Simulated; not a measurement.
**FeSb2: structure and electronic properties**

The task, for FeSb2: find the equilibrium cell, compute bands, density of states and charges and compare with the cell as listed.

Computed with an electronic-structure code (DFT PBEsol, scalar-relativistic, plane waves, PAW, unless a step's input says otherwise).

## Step 1: The structure to begin with

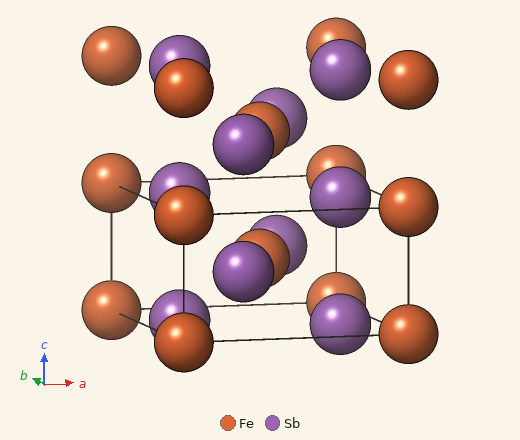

Start, viewed slightly off an axis; iron orange, antimony purple. 1×1×2 cells are drawn. Atoms on the faces are drawn again on the opposite ones.

Structure file:

```cif
data_structure
_symmetry_space_group_name_H-M 'Pnnm'
_symmetry_Int_Tables_number 58
_cell_length_a 5.8230
_cell_length_b 6.5230
_cell_length_c 3.1940
_cell_angle_alpha 90.000
_cell_angle_beta 90.000
_cell_angle_gamma 90.000
_cell_volume 121.32
loop_
_atom_site_label
_atom_site_type_symbol
_atom_site_symmetry_multiplicity
_atom_site_Wyckoff_symbol
_atom_site_fract_x
_atom_site_fract_y
_atom_site_fract_z
_atom_site_occupancy
Fe1 Fe 2 a 0.00000 0.00000 0.00000 1
Sb1 Sb 4 g 0.18820 0.64370 0.00000 1
```

Source of the structure: the Crystallography Open Database.

## Step 2: Probe: one point at the start

File input.yaml:

```yaml
crystal:
  lattice:
    - [5.823, 0.0, 0.0]
    - [0.0, 6.523, 0.0]
    - [0.0, 0.0, 3.194]
  atoms:
    - { symbol: Fe, position: [0.0, 0.0, 0.0], spin: 4.0 }
    - { symbol: Fe, position: [0.5, 0.5, 0.5], spin: 4.0 }
    - { symbol: Sb, position: [0.1882, 0.6437, 0.0] }
    - { symbol: Sb, position: [0.8118, 0.3563, 0.0] }
    - { symbol: Sb, position: [0.6882, 0.8563, 0.5] }
    - { symbol: Sb, position: [0.3118, 0.1437, 0.5] }
basis:
  ecutwfc: 420
kpoints:
  mp_grid: { grid: [4, 4, 6] }
hamiltonian:
  xc: pbesol
scf:
  occupations: { method: gaussian, width: 0.1 }
  lower_state_search: "off"
output:
  forces: true
  stress: true
  eigenvalues: true
  populations: true
magnetization:
  spin_polarized: true
```

Launch:

```
$ dft run input.yaml --threads 2 --pin off --max-ram 5120MiB --backend cpu --events-out ev --progress --plain --runs-dir out
```

What it wrote, shortened:

```text
[...]
SCF converged after 17 iterations
an eigenvalue changed by more than its tolerance at an iteration that met the thresholds in force, so the SCF went on 1 time: the last check found none over its tolerance
Magnetization: 1.2775 μB (46.6388 up, 45.3612 down)
Absolute magnetization: 1.9463 μB (∫|ρ↑−ρ↓|, with the PAW one-centre terms)
Spin contamination: 0.0707 ħ² per cell (⟨S²⟩ above its minimum at these occupations)
Per-site moments (μB) at R_I (Å): [(0.7913428115514243, 1.0599421150946684), (0.7913428115514239, 1.0599421150946684), (-0.031121991025621246, 1.0599421150946684), (-0.03112199102562131, 1.0599421150946684), (-0.0311219910256213, 1.0599421150946684), (-0.031121991025621246, 1.0599421150946684)]
Free energy (F): -34530.457429 eV
[...]
E sigma→0 (E₀):  -34530.436669 eV
Entropy (-TS):   -0.041520 eV (-6.920 meV/atom)
Fermi energy:    13.383226 eV
[...]
--- Forces (eV/Å), atoms counted from 1 ---
  atom   1  Fe     0.00000000     0.00000000     0.00000000
  atom   2  Fe     0.00000000    -0.00000000    -0.00000000
  atom   3  Sb     0.43261805     0.08231611    -0.00000000
  atom   4  Sb    -0.43261805    -0.08231611     0.00000000
  atom   5  Sb     0.43261805    -0.08231611    -0.00000000
  atom   6  Sb    -0.43261805     0.08231611     0.00000000
[...]
--- Stress (GPa, compression-positive) ---
       -4.371927       0.000000      -0.000000
        0.000000      -3.908781      -0.000000
       -0.000000      -0.000000      -3.009280
  P = ⅓ Tr σ = -3.7633 GPa (-37.633 kbar)
--- Band table (eV; the first three rows and the last of 72) ---
[...]
--- Löwdin populations: 6 sites ---
  site symbol       q [e]    m [muB]
     0     Fe     15.7929     0.8125
     1     Fe     15.7929     0.8125
     2     Sb     14.9658    -0.0771
     3     Sb     14.9658    -0.0771
     4     Sb     14.9658    -0.0771
     5     Sb     14.9658    -0.0771
  spilling = 0.005991 (of n_electrons = 92.000000)
```

Wall time 17 s (2 threads of Intel Xeon 6975P-C (Granite Rapids), shared host); peak memory 0.69 GiB.

By site:

```
atom  moment in the atom's sphere (μB)  Löwdin electrons
 Fe1                              0.79             15.79
 Fe2                              0.79             15.79
 Sb3                             -0.03             14.97
 Sb4                             -0.03             14.97
 Sb5                             -0.03             14.97
 Sb6                             -0.03             14.97
```

The Löwdin counts miss 0.55 of the 92 electrons, which the atomic orbitals do not span, so they are no charges.

Read-out: pressure -3.8 GPa, largest force 0.44 eV/Å, gap on this mesh none (metal). The gap decides the next run's mesh: 6×6×12 points.

## Step 3: Full relaxation

File input.yaml:

```yaml
crystal:
  lattice:
    - [5.823, 0.0, 0.0]
    - [0.0, 6.523, 0.0]
    - [0.0, 0.0, 3.194]
  atoms:
    - { symbol: Fe, position: [0.0, 0.0, 0.0], spin: 0.87 }
    - { symbol: Fe, position: [0.5, 0.5, 0.5], spin: 0.87 }
    - { symbol: Sb, position: [0.1882, 0.6437, 0.0] }
    - { symbol: Sb, position: [0.8118, 0.3563, 0.0] }
    - { symbol: Sb, position: [0.6882, 0.8563, 0.5] }
    - { symbol: Sb, position: [0.3118, 0.1437, 0.5] }
basis:
  ecutwfc: 420
kpoints:
  mp_grid: { grid: [6, 6, 12] }
hamiltonian:
  xc: pbesol
scf:
  occupations: { method: gaussian, width: 0.1 }
output:
  forces: true
  stress: true
  eigenvalues: true
  populations: true
magnetization:
  spin_polarized: true
relax:
  adjacent_minimum: "off"
  f_tol: 0.005
  max_steps: 80
  cell: { stress_tol: 0.05 }
```

Launch:

```
$ dft run input.yaml --threads 2 --pin off --max-ram 5120MiB --backend cpu --events-out ev --progress --plain --runs-dir out
```

What it wrote:

```text
Warning: RAYON_NUM_THREADS=2 ignored (pool sized by the plan → 2); use --threads N
Engine: dft, x86_64-unknown-linux-gnu
Pseudopotentials: kind: paw
Pseudopotential: Fe, paw, valence charge 16, recommended cutoff 420 eV (normal), Fe.paw
Pseudopotential: Sb, paw, valence charge 15, recommended cutoff 420 eV (normal), Sb.paw
Functional definition: PBEsol
  exchange = pbesol_x
  correlation = pbesol_c
Crystal: 6 atoms, lattice volume = 121.319 Å³
Basis set: ecut = 420 eV, 2381 PW (Γ), exchange–correlation on 80×90×48 points (8 copies of the dense FFT grid, shifted against one another)
Bands: 57, of which v1, the nominal top of the filled ones, is band 46 counted from 1 (45 counted from 0)
Symmetry: 8 space group operations
Space group: Pnnm (ITA 58), of the structure as read, at distance tolerance 5.0e-5 Å
Magnetic group: BNS 58.393 (UNI 491), of the structure as read, at distance tolerance 5.0e-5 Å
k-points: 112 of 432
Non-local potential: Fe, projectors of the file, l = 0: 3, l = 1: 2, l = 2: 3, l = 3: 1
Non-local potential: Sb, projectors of the file, l = 0: 2, l = 1: 2, l = 2: 2, l = 3: 2
PAW form: soft (Blöchl's): semilocal exchange-correlation on the pseudo side does not see the compensation charge
PAW frozen core: Fe, regenerated for the run's functional, and the local potential with it (the file was generated under x = pbe(κ = 0.804, μ = 0.2195149727645171), c = pbe(β = 0.06672455060314922))
PAW frozen core: Sb, regenerated for the run's functional, and the local potential with it (the file was generated under x = pbe(κ = 0.804, μ = 0.2195149727645171), c = pbe(β = 0.06672455060314922))
PAW one-centre angular grid: Fe, 590 points (default); XC on 64 Gauss nodes
PAW one-centre angular grid: Sb, 590 points (default); XC on 64 Gauss nodes
Initial density: superposition of atomic densities (chi_scale 0.1, normalization cell)
Starting moments: Σ|m| = 1.74 μB on 2 of 6 sites
Initial wavefunctions: pseudopotential atomic-orbital guess
Functional: x = pbesol(κ = 0.804, μ = 0.12345679012345678), c = pbesol(β = 0.046)
iter 1 solved again at ethr=2.88e-3 eV; its pass at ethr=3.10e-3 eV (dr2=2.65e0 eV) is discarded
SCF iter   1: F=—  HF=-34528.165319 eV  |F-HF|=—  |Δ(HF+E_count)|=         —  Δρ=2.26e-2 (↑2.09e-2 ↓2.26e-2)  dr2=2.67e0  dr2_m=8.63e-2  M=1.432 μB ∫|m|=1.985 μB  β_m=0.30  ethr=2.88e-3  ⟨swp⟩=1.4  Hψ=64403  notcnv=0
Mixer restart at iter 1: flushing history
preconditioner: auto → Kerker (q_TF=auto, 2.605 Å⁻¹)  [metal: Δε(μ)=0.001 eV  Ē_g=19.962 eV  σ=0.100 eV  W_gap=0.00  n_scr=38 (ndim 8)  ℏωp=29.4 eV  f_vac=0.000  D(μ)=8.10/eV (n_scr^D=78)]
spin=Collinear: Kerker preconditioning applied to the charge; magnetization (m = ρ↑ − ρ↓) channel mixes plain (no charge-response kernel on spin).
SCF iter   2: F=—  HF=-34528.909849 eV  |F-HF|=—  |Δ(HF+E_count)|=   7.45e-1  Δρ=1.77e-2 (↑1.77e-2 ↓1.70e-2)  dr2=2.77e0  dr2_m=4.62e-2  M=1.434 μB ∫|m|=1.994 μB  β_m=0.65  ethr=2.88e-3  ⟨swp⟩=1.3  Hψ=12867  notcnv=0
SCF iter   3: F=—  HF=-34530.402860 eV  |F-HF|=—  |Δ(HF+E_count)|=    1.49e0  Δρ=1.25e-2 (↑1.21e-2 ↓1.25e-2)  dr2=2.01e0  dr2_m=6.48e-3  M=1.389 μB ∫|m|=1.981 μB  β_m=0.82  ethr=2.88e-3  ⟨swp⟩=2.8  Hψ=16924  notcnv=0  defer=206
SCF iter   4: F=—  HF=-34530.393262 eV  |F-HF|=—  |Δ(HF+E_count)|=   9.60e-3  Δρ=5.46e-3 (↑3.46e-3 ↓5.46e-3)  dr2=1.88e-1  dr2_m=2.08e-3  M=1.258 μB ∫|m|=1.905 μB  β_m=0.80  ethr=2.19e-3  ⟨swp⟩=2.9  Hψ=20188  notcnv=0  defer=765
SCF iter   5: F=—  HF=-34530.474450 eV  |F-HF|=—  |Δ(HF+E_count)|=         —  Δρ=3.42e-2 (↑3.42e-2 ↓2.42e-2)  dr2=1.05e-1  dr2_m=9.21e-1  M=0.251 μB ∫|m|=0.698 μB  β_m=1.00  ethr=2.04e-4  ⟨swp⟩=2.2  Hψ=21174  notcnv=0  defer=738
Mixer restart at iter 5: flushing history
SCF iter   6: F=—  HF=-34530.496362 eV  |F-HF|=—  |Δ(HF+E_count)|=   2.19e-2  Δρ=8.31e-3 (↑8.31e-3 ↓7.42e-3)  dr2=4.61e-2  dr2_m=6.05e-2  M=0.107 μB ∫|m|=0.348 μB  β_m=0.80  ethr=5.43e-5  ⟨swp⟩=2.5  Hψ=25666  notcnv=0  defer=738
SCF iter   7: F=—  HF=-34530.501483 eV  |F-HF|=—  |Δ(HF+E_count)|=   5.12e-3  Δρ=7.59e-3 (↑7.59e-3 ↓2.22e-3)  dr2=6.76e-2  dr2_m=2.49e-2  M=0.050 μB ∫|m|=0.188 μB  β_m=0.90  ethr=5.01e-5  ⟨swp⟩=2.0  Hψ=21765  notcnv=0  defer=727
SCF iter   8: F=—  HF=-34530.504102 eV  |F-HF|=—  |Δ(HF+E_count)|=   2.62e-3  Δρ=7.03e-3 (↑3.39e-3 ↓7.03e-3)  dr2=7.61e-2  dr2_m=4.31e-3  M=0.035 μB ∫|m|=0.111 μB  β_m=0.80  ethr=5.01e-5  ⟨swp⟩=2.0  Hψ=24803  notcnv=0  defer=730
SCF iter   9: F=—  HF=-34530.491809 eV  |F-HF|=—  |Δ(HF+E_count)|=   1.23e-2  Δρ=2.69e-3 (↑2.69e-3 ↓2.45e-3)  dr2=2.93e-2  dr2_m=7.54e-5  M=0.003 μB ∫|m|=0.011 μB  β_m=0.90  ethr=5.01e-5  ⟨swp⟩=2.0  Hψ=23273  notcnv=0  defer=750
SCF iter  10: F=—  HF=-34530.496069 eV  |F-HF|=—  |Δ(HF+E_count)|=   4.26e-3  Δρ=4.70e-4 (↑1.71e-4 ↓4.70e-4)  dr2=3.54e-4  dr2_m=9.17e-5  M=0.006 μB ∫|m|=0.016 μB  β_m=0.95  ethr=3.18e-5  ⟨swp⟩=2.0  Hψ=16654  notcnv=0  defer=749
SCF iter  11: F=—  HF=-34530.496118 eV  |F-HF|=—  |Δ(HF+E_count)|=   4.92e-5  Δρ=2.59e-4 (↑2.59e-4 ↓1.55e-4)  dr2=1.80e-4  dr2_m=1.15e-5  M=0.000 μB ∫|m|=0.003 μB  β_m=0.87  ethr=3.85e-7  ⟨swp⟩=2.1  Hψ=16744  notcnv=0  defer=749
SCF iter  12: F=—  HF=-34530.496134 eV  |F-HF|=—  |Δ(HF+E_count)|=   1.54e-5  Δρ=7.60e-5 (↑7.60e-5 ↓5.80e-5)  dr2=1.30e-5  dr2_m=1.83e-6  M=0.000 μB ∫|m|=0.002 μB  β_m=0.93  ethr=1.95e-7  ⟨swp⟩=2.0  Hψ=14654  notcnv=0  defer=749
SCF iter  13: F=—  HF=-34530.496137 eV  |F-HF|=—  |Δ(HF+E_count)|=   3.02e-6  Δρ=4.57e-5 (↑4.57e-5 ↓1.84e-5)  dr2=4.47e-6  dr2_m=4.08e-7  M=0.000 μB ∫|m|=0.001 μB  β_m=0.93  ethr=1.42e-8  ⟨swp⟩=2.0  Hψ=21963  notcnv=0  defer=749
SCF iter  14: F=—  HF=-34530.496137 eV  |F-HF|=—  |Δ(HF+E_count)|=   7.52e-7  Δρ=1.87e-5 (↑1.87e-5 ↓6.98e-6)  dr2=6.28e-7  dr2_m=9.50e-8  M=0.000 μB ∫|m|=0.000 μB  β_m=0.97  ethr=4.86e-9  ⟨swp⟩=2.0  Hψ=14479  notcnv=0  defer=749
SCF iter  15: F=—  HF=-34530.496137 eV  |F-HF|=—  |Δ(HF+E_count)|=   4.74e-8  Δρ=2.85e-6 (↑2.85e-6 ↓2.79e-6)  dr2=3.46e-8  dr2_m=3.77e-10  M=0.000 μB ∫|m|=0.000 μB  β_m=0.98  ethr=6.82e-10  ⟨swp⟩=2.0  Hψ=14941  notcnv=0  defer=749
SCF iter  16: F=-34530.496137 eV  HF=-34530.496137 eV  |F-HF|=1.03e-8  |Δ(HF+E_count)|=  7.35e-10  Δρ=1.35e-6 (↑1.35e-6 ↓1.30e-6)  dr2=1.11e-8  dr2_m=4.03e-11  M=0.000 μB ∫|m|=0.000 μB  ethr=3.76e-11  ⟨swp⟩=9.8  Hψ=51244  notcnv=0
WARN: the starting moments were not kept: the SCF closed with an absolute magnetisation of 2.3e-5 μB, where they sum to 1.74 μB in size (2 sites). That is at most 0.1 of that sum. Measured as dr2_m measures the in/out step, that magnetisation stands 3.1e-10 eV from none, at or under the dr2_threshold of 1.0e-7 eV: it is no larger than a step whose dr2_m would equal this threshold. The system may hold no moment; this SCF shows only that its start led to no more than that. To try another start: raise the starting moments (crystal.atoms[].spin, magnetization.per_species, magnetization.initial_magnetization, or on a non-collinear deck that types none of these the spinor_matrix: blocks that start its atoms; where the total moment is fixed, keep their sum and leave initial_magnetization as it is; typed ones take the place of any that the run laid by itself, positive ones on a crystal's lanthanoids without a Hubbard term where scf.initial_density.shell_occupations: [] is typed) or, if the notice of its spin-set hold's release reads "site moments contracting" or "site moments show no strong build", lengthen the hold (scf.mixing.spin_hold: { on: { confirm: 4 } }). Each may lead to a state that holds a moment. A second SCF, from the converged charge density, with the starting moments and any scf.initial_density.shell_occupations laid on it anew, would have followed, and was not run: the deck does not ask for one (magnetization.retry_lost_moments is false, the default). To let it run, set magnetization.retry_lost_moments: true and run the deck again, where that key's refused combinations let it; where memory then withholds it, that run's warning says so.
SCF 1 converged in 16 iterations: F = -34530.496137 eV  dr2 = 1.11e-8
relax step   1: F+E_penalty+E_count = -34530.49613744 eV  Δ(F+E_penalty+E_count) = +0.000e0 eV  max|allowed force component| = 2.613e-1 eV/Å  Δτ_max = 0.0000 Å  P = -4.928 GPa  Ω = 121.319 Å³  (16 SCF iters, dr2 threshold 1.00e-7 eV, accepted)
[... 21 lines left out ...]
relax step   2: F+E_penalty+E_count = -34530.53789294 eV  Δ(F+E_penalty+E_count) = -4.176e-2 eV  max|allowed force component| = 2.161e-1 eV/Å  Δτ_max = 0.0439 Å  P = +3.649 GPa  Ω = 112.253 Å³  energy of the carried Pulay correction = +3.443e-3 eV  (11 SCF iters, dr2 threshold 6.00e-7 eV, accepted)
[... 17 lines left out ...]
relax step   3: F+E_penalty+E_count = -34530.60506689 eV  Δ(F+E_penalty+E_count) = -6.717e-2 eV  max|allowed force component| = 2.228e-2 eV/Å  Δτ_max = 0.0270 Å  P = -0.305 GPa  Ω = 116.069 Å³  energy of the carried Pulay correction = +1.961e-3 eV  (10 SCF iters, dr2 threshold 6.00e-7 eV, accepted)
[... 15 lines left out ...]
relax step   4: F+E_penalty+E_count = -34530.60733861 eV  Δ(F+E_penalty+E_count) = -2.272e-3 eV  max|allowed force component| = 8.952e-3 eV/Å  Δτ_max = 0.0055 Å  P = -0.077 GPa  Ω = 115.805 Å³  energy of the carried Pulay correction = +2.062e-3 eV  (8 SCF iters, dr2 threshold 6.00e-7 eV, accepted)
[... 15 lines left out ...]
relax step   5: F+E_penalty+E_count = -34530.60740770 eV  Δ(F+E_penalty+E_count) = -6.909e-5 eV  max|allowed force component| = 2.658e-3 eV/Å  Δτ_max = 0.0005 Å  P = +0.000 GPa  Ω = 115.730 Å³  energy of the carried Pulay correction = +2.091e-3 eV  (9 SCF iters, dr2 threshold 3.29e-8 eV, accepted)
[... 16 lines left out ...]
relax step   6: F+E_penalty+E_count = -34530.60527719 eV  Δ(F+E_penalty+E_count) = +2.131e-3 eV  max|allowed force component| = 2.660e-3 eV/Å  Δτ_max = 0.0000 Å  P = +0.004 GPa  Ω = 115.730 Å³  stress off target by 2.21e-2 GPa  SCF on the basis re-selected at this cell (its energy is not comparable with the rows above)  (10 SCF iters)
basis re-selected at this cell: Δ(F+E_penalty+E_count) = +2.131e-3 eV, ΔP = +0.004 GPa vs the last step (what re-selecting the basis moved, of the pressure what is left beyond the Pulay correction that the steps carried, after the strain that the cell walked since its last selection, with what the two solves' SCF thresholds leave and, on support functions, any second-order correction that the steps lacked; it is no measure of the basis error at this ecutwfc). This SCF's stress stands 2.21e-2 GPa from its target on what of the cell is left free (relax.cell.stress_tol is 5.00e-2 GPa) and its largest allowed force component is 2.66e-3 eV/Å (relax.f_tol is 5.00e-3 eV/Å): within both
SCF converged after 10 iterations
Magnetization: 0.0000 μB (46.0000 up, 46.0000 down)
Absolute magnetization: 0.0000 μB (∫|ρ↑−ρ↓|, with the PAW one-centre terms)
Spin contamination: 0.0000 ħ² per cell (⟨S²⟩ above its minimum at these occupations)
Per-site moments (μB) at R_I (Å): [(5.475233573219132e-10, 1.041851877953343), (5.475233933426862e-10, 1.0418518779533428), (-5.385808224719998e-11, 1.041851877953343), (-5.385790689708203e-11, 1.0418518779533432), (-5.385838588187055e-11, 1.0418518779533428), (-5.38580893884736e-11, 1.0418518779533434)]
Free energy (F): -34530.605277 eV
Harris-Foulkes:  -34530.605277 eV  (|F-HF|=7.28e-12)
Internal energy: -34530.598879 eV  (E = F + TS)
E sigma→0 (E₀):  -34530.602078 eV
Entropy (-TS):   -0.006398 eV (-1.066 meV/atom)
Fermi energy:    14.232675 eV
--- Per-component energies (eV) ---
  E_band       = -943.862997
  E_kinetic    = 1550.665771
  E_local      = -10777.781188  (includes V_loc(G=0)·N_el)
  E_nonlocal   = 1898.730474
  E_hartree    = 4832.509419
  E_xc         = -790.468923
  E_vxc        = -697.991166  (∫ρ·V_xc dr)
  E_paw        = -20674.657945  (= ΣΔE_a)
  E_vpaw       = -2582.507497  (= ΣTr[D̂ρ^β])
  E_aug_tail   = 0.001603  (compensation charges beyond the density's cutoff)
  E_ewald      = -10571.283923
  E_core_change = 1.685831  (= ΣΔE_core)
  E_smearing   = -0.006398  (= −TS)
  E_closure    = -0.000000  (closes the sum)
  Σ components = -34530.605277   (vs F -34530.605277, Δ=0.00e0)
--- Forces (eV/Å), atoms counted from 1 ---
  atom   1  Fe     0.00000000     0.00000000     0.00000000
  atom   2  Fe     0.00000000     0.00000000     0.00000000
  atom   3  Sb     0.00237489    -0.00266022     0.00000000
  atom   4  Sb    -0.00237489     0.00266022    -0.00000000
  atom   5  Sb     0.00237489     0.00266022     0.00000000
  atom   6  Sb    -0.00237489    -0.00266022    -0.00000000
  max |Σ_I F_I| component: 0.00e0 eV/Å
--- Stress (GPa, compression-positive) ---
        0.004003       0.000000      -0.000000
        0.000000       0.022122      -0.000000
       -0.000000      -0.000000      -0.013487
  P = ⅓ Tr σ = 0.0042 GPa (0.042 kbar)
--- Band table (eV; the first three rows and the last of 224) ---
  k-point 0 ↑: bands = ["-71.8393", "-71.8392", "-38.2448", "-38.2447", "-38.1401", "-38.1401", "-37.8373", "-37.8373", "-14.5611", "-14.5503", "-14.4828", "-14.4797", "-14.4370", "-14.4129", "-14.3916", "-14.3758", "-14.3751", "-14.3665", "-14.3591", "-14.3476", "-14.3467", "-14.3422", "-14.3324", "-14.3257", "-14.3175", "-14.2879", "-14.2864", "-14.2641", "1.3231", "4.2221", "4.4519", "4.9003", "8.1132", "9.1988", "10.4471", "11.1444", "11.2513", "12.0969", "12.7325", "13.0952", "13.0956", "13.1086", "13.6010", "13.8766", "13.9075", "13.9954", "15.3573", "16.6642", "18.1176", "18.6014", "18.6945", "19.6552", "20.2857", "20.6275", "20.9667", "21.7275", "22.4864"]
[... 3 lines left out ...]
--- Relaxed structure (5 steps of the walk, 5 accepted, 1 SCFs on fresh bases) ---
  F+E_penalty+E_count = -34530.60527719 eV   max|allowed force component| = 2.660e-3 eV/Å   (the final SCF, on the basis selected at the relaxed cell)
  cell:  # Å, volume = 115.7300 Å³
    - [5.772958627548614, 2.0954918770168334e-33, 2.6901611238139938e-34]
    - [2.347397134429126e-33, 6.429688903690484, -7.6131798954458135e-34]
    - [1.4755921922758123e-34, -3.727808766833348e-34, 3.1178663579938863]
  atoms:
    - { symbol: Fe, position: [9.930296387754288e-20, -2.0211136753158231e-69, -3.485997534770051e-35] }
    - { symbol: Fe, position: [0.5, 0.5, 0.5] }
    - { symbol: Sb, position: [0.19086450614352188, 0.6465329642126101, -1.884333264290042e-35] }
    - { symbol: Sb, position: [0.8091354938564782, 0.3534670357873901, -3.504843561979881e-34] }
    - { symbol: Sb, position: [0.6908645061435219, 0.8534670357873899, 0.5] }
    - { symbol: Sb, position: [0.30913549385647815, 0.1465329642126099, 0.5] }
--- Löwdin populations: 6 sites ---
  site symbol       q [e]    m [muB]
     0     Fe     15.8560     0.0000
     1     Fe     15.8560     0.0000
     2     Sb     14.9291    -0.0000
     3     Sb     14.9291    -0.0000
     4     Sb     14.9291    -0.0000
     5     Sb     14.9291    -0.0000
  spilling = 0.006211 (of n_electrons = 92.000000)
```

It took 3.6 min on 2 threads of Intel Xeon 6975P-C (Granite Rapids), shared host; peak memory 1.2 GiB.

Relaxation path:

```
step  energy from step 1 (eV/cell)  largest force component (eV/Å)  pressure (GPa)  volume (Å³)
   1                        0.0000                          0.2613           -4.93       121.32
   2                       -0.0418                          0.2161            3.65       112.25
   3                       -0.1089                          0.0223           -0.31       116.07
   4                       -0.1112                          0.0090           -0.08       115.81
   5                       -0.1113                          0.0027            0.00       115.73
   6                       -0.1091                          0.0027            0.00       115.73
```

Step 1 is the start. Step 6 repeats the geometry before it on a plane-wave basis chosen anew for that cell, so its energy need not be comparable with the rows above.

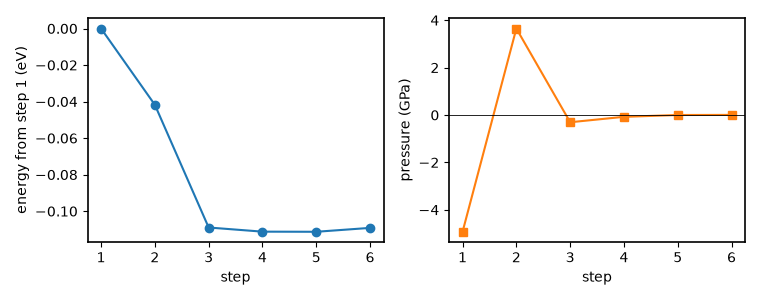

Energy and pressure along the relaxation.

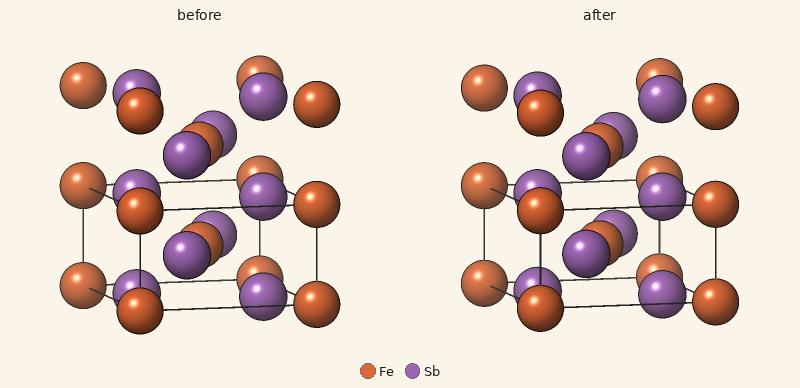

Before and after, at one scale.

|  | before | after | change |
| --- | --- | --- | --- |
| a (Å) | 5.823 | 5.773 | -0.9 % |
| b (Å) | 6.523 | 6.430 | -1.4 % |
| c (Å) | 3.194 | 3.118 | -2.4 % |
| volume (Å³/atom) | 20.22 | 19.29 | -4.6 % |
| shortest distance (Å) | 2.570 | 2.526 | -1.7 % |
| space group (0.01 Å) | Pnnm | Pnnm | same |

Forces and stress were held to the start's 8 operations: a distortion of lower symmetry was not tested.

Per atom:

```
atom  Löwdin electrons
 Fe1             15.86
 Fe2             15.86
 Sb3             14.93
 Sb4             14.93
 Sb5             14.93
 Sb6             14.93
```

The Löwdin counts miss 0.57 of the 92 electrons, which the atomic orbitals do not span, so they are no charges.

[end of part 1 of 2]
